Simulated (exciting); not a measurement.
# The O K edge of BaO from the Bethe–Salpeter equation

BaO, hexagonal, space group P6₃/mmc (No. 194), a = 3.819 Å and c = 6.654 Å. The absorbing O atom has six Ba at 2.76 Å as nearest neighbours. The all-electron program exciting solved the Bethe–Salpeter equation for the O K edge on LDA bands, with 54 empty bands on 4 × 4 × 2 k-points and a Lorentzian half width of 0.45 eV. The curves differ in how much of the interaction between the excited electron and the core hole they keep.

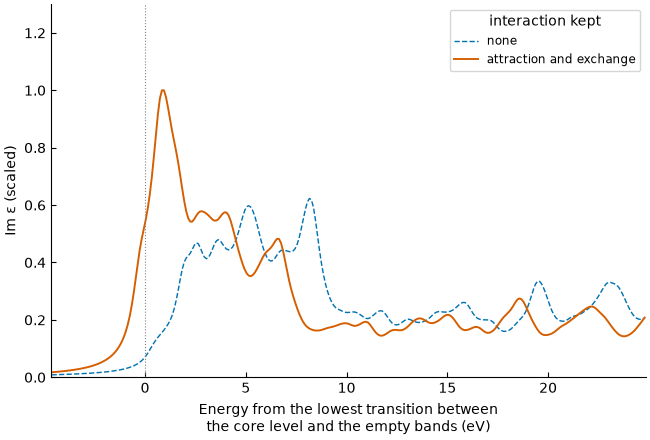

In the range drawn the curve without any interaction is highest at 5.1 and 8.2 eV, the one with the full interaction at 0.9 eV. Of the absorption drawn, the part below 3 eV rises from 12 to 34 %: the attraction between the electron and the hole moves weight down. The first bright line lies 0.3 eV below the plot's zero, too little on such a mesh to tell whether the core hole binds the electron. On 32 k-points such energies aren't converged. Small wiggles at higher energy come partly from the coarse mesh. Absolute edge energies aren't given, since Kohn–Sham levels miss them by far. BaO normally takes another structure (Fm3̄m).

Values given without a source come from calculations.

Wall times in the study that this comes from, which may hold more runs than are used here (exciting, LDA, LAPW, BaO, 4 atoms), on shared hosts:

| run | k-mesh | empty bands | hardware | runs | wall time |
| --- | --- | --- | --- | --- | --- |
| SCF | 5×5×2 | – | 2 MPI ranks of Arm Neoverse V2 | 2 | 32 to 33 s each |
| core-level BSE | 4×4×2 | 54 | 2 MPI ranks of Arm Neoverse V2 | 1 | 24 min |
| independent-particle core spectrum, from stored matrix elements | 4×4×2 | 54 | 2 threads of Arm Neoverse V2 | 1 | 3 s |

Each time is that of one step. Some steps read the files of earlier runs, which need not all be listed here.
